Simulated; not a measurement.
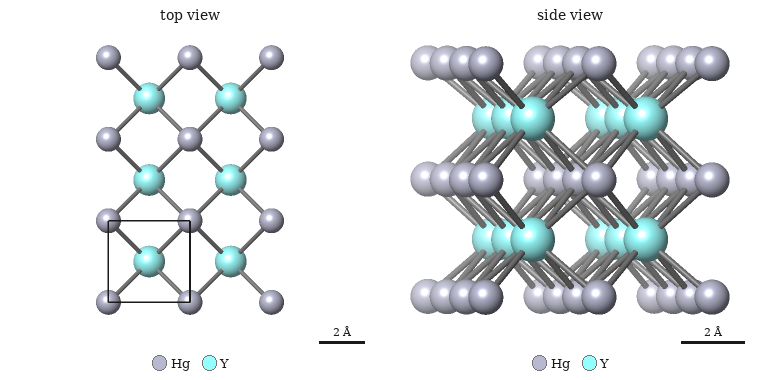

YHg(100) (Pm-3m bulk, 5 atomic planes (those closer than 0.6 Å count as one), 7 Å, Hg-terminated, slab composition Hg3Y2), seen from above and from the side.

Computed with DFT PBE, scalar-relativistic, plane waves, PAW. Cutoff 420 eV, 16 × 16 k-points, Gaussian smearing 0.1 eV, dipole correction. The slab is a cut without reconstruction beyond its cell, at the source's lattice constants, with its lower half held fixed and the rest relaxed. Relaxation changes the spacing of inner planes by up to 7 %, all the same way; the held half keeps the source's spacing. No spin polarisation. Spin–orbit coupling is left out; with Hg it can shift levels and gaps. The run couldn't confirm all of its levels under its output density. The run warns that the functional's potential is rough in the thin density of the vacuum, where the tip is; weak contrasts and barriers may feel it.

Model: Tersoff–Hamann, s-wave tip, no tip–sample forces. Bias windows are sharp sums over the levels of the k mesh.

Input file:

```yaml
crystal:
  lattice:
    - [3.682, 0.0, 0.0]
    - [0.0, 3.682, 0.0]
    - [0.0, 0.0, 25.3640001246]
  atoms:
    - { symbol: Hg, position: [0.0, 0.0, 0.3548336207] }
    - { symbol: "Y", position: [0.5, 0.5, 0.4274168104] }
    - { symbol: Hg, position: [0.0, 0.0, 0.5031072705] }
    - { symbol: "Y", position: [0.5, 0.5, 0.5804154233] }
    - { symbol: Hg, position: [0.0, 0.0, 0.6501627435] }
basis:
  ecutwfc: 420.0
  fft_grid_basis: typed
kpoints:
  mp_grid: { grid: [16, 16, 1] }
hamiltonian:
  xc: pbe
  pseudopotentials: { kind: paw }
scf:
  occupations: { method: gaussian, width: 0.1 }
output:
  forces: true
  eigenvalues: true
  band_densities:
    - { e_range: [-2.0, -1.0] }
    - { e_range: [-1.0, -0.5] }
    - { e_range: [-0.5, -0.25] }
    - { e_range: [-0.25, 0.0] }
    - { e_range: [0.0, 0.25] }
    - { e_range: [0.25, 0.5] }
    - { e_range: [0.5, 1.0] }
    - { e_range: [1.0, 1.5] }
  band_residual_tolerance: 1.0e-05
  write_potential: true
  elf: true
  write_density: true
  volumetric_format: npy
efield:
  axis: 3
  dipole_correction: true
  ramp_width: 0.04
checkpoint:
  read: start.run
  write: ck
  compress: false
  write_wavefunctions: false
  write_every: 100000
```

Run with:

```sh
dft run input.yaml --threads 1 --pin off --max-ram 2211MiB --backend cpu --events-out ev --progress --plain --runs-dir out
```

This last single point, started from the relaxation's saved density, took 110 s on 1 thread of Arm Neoverse V2 (shared host), peak memory 0.78 GiB.

> What does a constant-current image at a set point of 3.8 × 10⁻⁵ e/Å³ show at −2.00 V?

The brightest spots lie over the top Hg atoms; the darkest points are over the sites above the Y atoms 1.8 Å below the top plane. The corrugation is 13 pm at a mean tip height of 4.0 Å.

> Predict the constant-current image at a set point of 3.4 × 10⁻⁶ e/Å³ at +1.00 V.

The brightest spots lie over the top Hg atoms; the darkest points are over the sites above the Y atoms 1.8 Å below the top plane. The corrugation is 6 pm at a mean tip height of 5.0 Å. So weak a contrast (6 pm) depends on the k-mesh and on the tip.

The computed images, with the atoms seen from above drawn over one corner (deeper ones smaller):

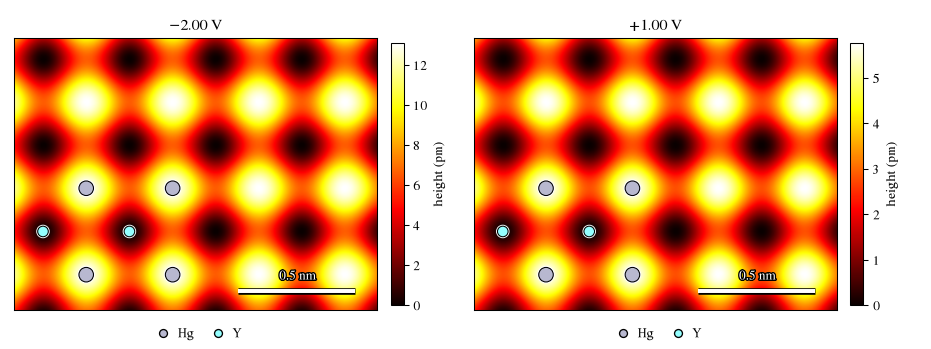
